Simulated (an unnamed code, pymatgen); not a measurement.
# Lattice constants of CdWO₄: measured and computed

CdWO₄ in the monoclinic space group P2/c, a = 5.040 Å, b = 5.870 Å, c = 5.084 Å and β = 91.5°, as measured (doi:10.3891/acta.chem.scand.53-1103). The cell and the atoms were relaxed at zero pressure with four functionals in the unnamed code.

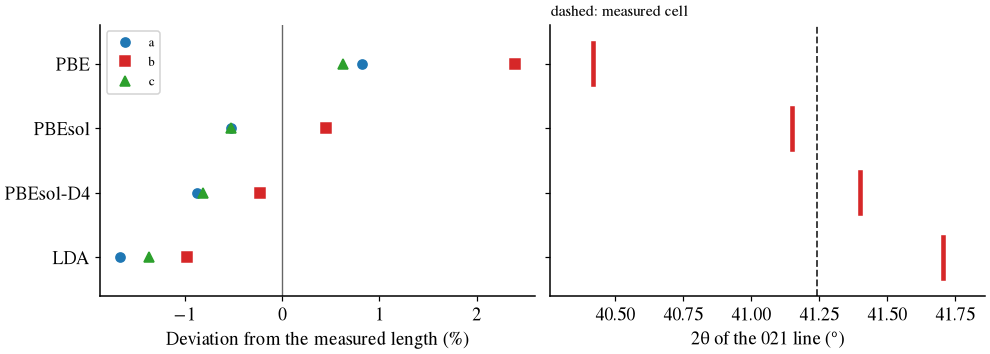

PBEsol comes closest to the measured volume (−0.6 %); LDA gives the smallest cell (−3.9 %) and PBE the largest (+3.9 %). LDA, PBEsol and PBE follow in their usual order: LDA binds most strongly, PBE least. The dispersion correction in PBEsol-D4 makes the cell's volume 1.3 % smaller than with PBEsol alone, most of all along b. In a powder pattern that matters: with Co Kα radiation (1.7903 Å) the (021) line stands at 41.24° for the measured cell and between 40.42° and 41.71° for the computed ones. The computed cells leave out thermal expansion and zero-point motion, which usually make a real cell slightly larger; it was measured at 293 K.

| functional | a (Å) | b (Å) | c (Å) | volume (%) |
| --- | --- | --- | --- | --- |
| measured | 5.040 | 5.870 | 5.084 |  |
| LDA | 4.956 | 5.813 | 5.015 | −3.9 |
| PBEsol-D4 | 4.996 | 5.857 | 5.043 | −1.9 |
| PBEsol | 5.014 | 5.897 | 5.058 | −0.6 |
| PBE | 5.081 | 6.011 | 5.116 | +3.9 |

What the underlying runs cost (CdWO4), all on 4 threads of Arm Neoverse V1, shared host:

| program | run | level | atoms | k-mesh | cutoff | wall time |
| --- | --- | --- | --- | --- | --- | --- |
| pymatgen | X-ray powder pattern | – | – | – | – | 3 s |
| unnamed code | cell relaxation | PBEsol | 12 | 5×5×5 | 420 eV | 69 s |
| unnamed code | cell relaxation | PBEsol-D4 | 12 | 5×5×5 | 420 eV | 68 s |
| unnamed code | cell relaxation | LDA | 12 | 5×5×5 | 420 eV | 72 s |
| unnamed code | cell relaxation | PBE | 12 | 5×5×5 | 420 eV | 69 s |
